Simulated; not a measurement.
# Relaxation around Ti on the Mg site in MgO

Ti on the Mg site in MgO, a crystal with space group Fm3̄m: neutral, in a supercell of 54 atoms. The atoms were relaxed with r²SCAN.

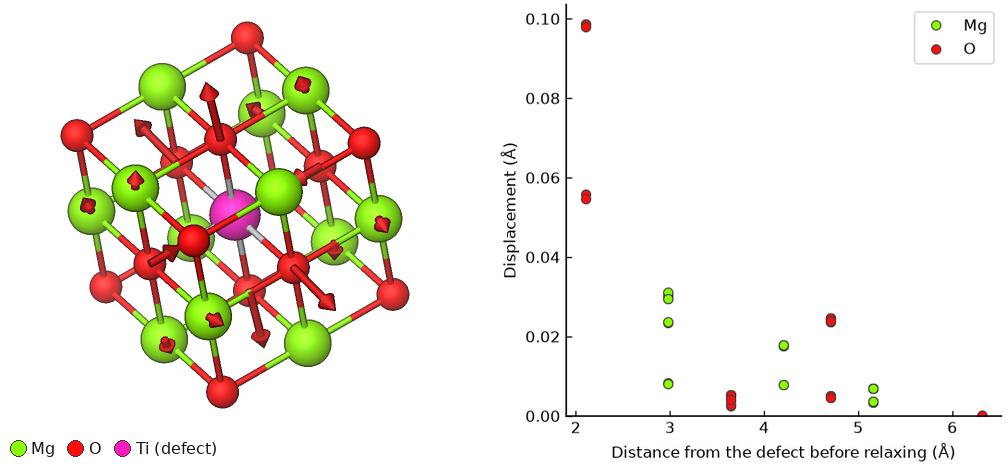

Left: the surroundings of the defect before relaxing, with arrows 15 times as long as the displacements. Right: how far each other atom moves.

The nearest neighbours of the Ti atom are six O. Some of them move toward it and others away: O from 2.10 Å to 2.05–2.20 Å. The largest displacement of another atom is 0.10 Å; beyond 4.5 Å, half the shortest distance between a defect and its periodic image, no atom moves by more than 0.03 Å.

Measured cost: 5.8 min on 4 threads of Intel Xeon Platinum 8259CL at 2.50GHz (Skylake/Cascade Lake), shared host (relaxation of atoms, r2SCAN, Mg26TiO27, 54 atoms, k-mesh 1×1×1, cutoff 500 eV).
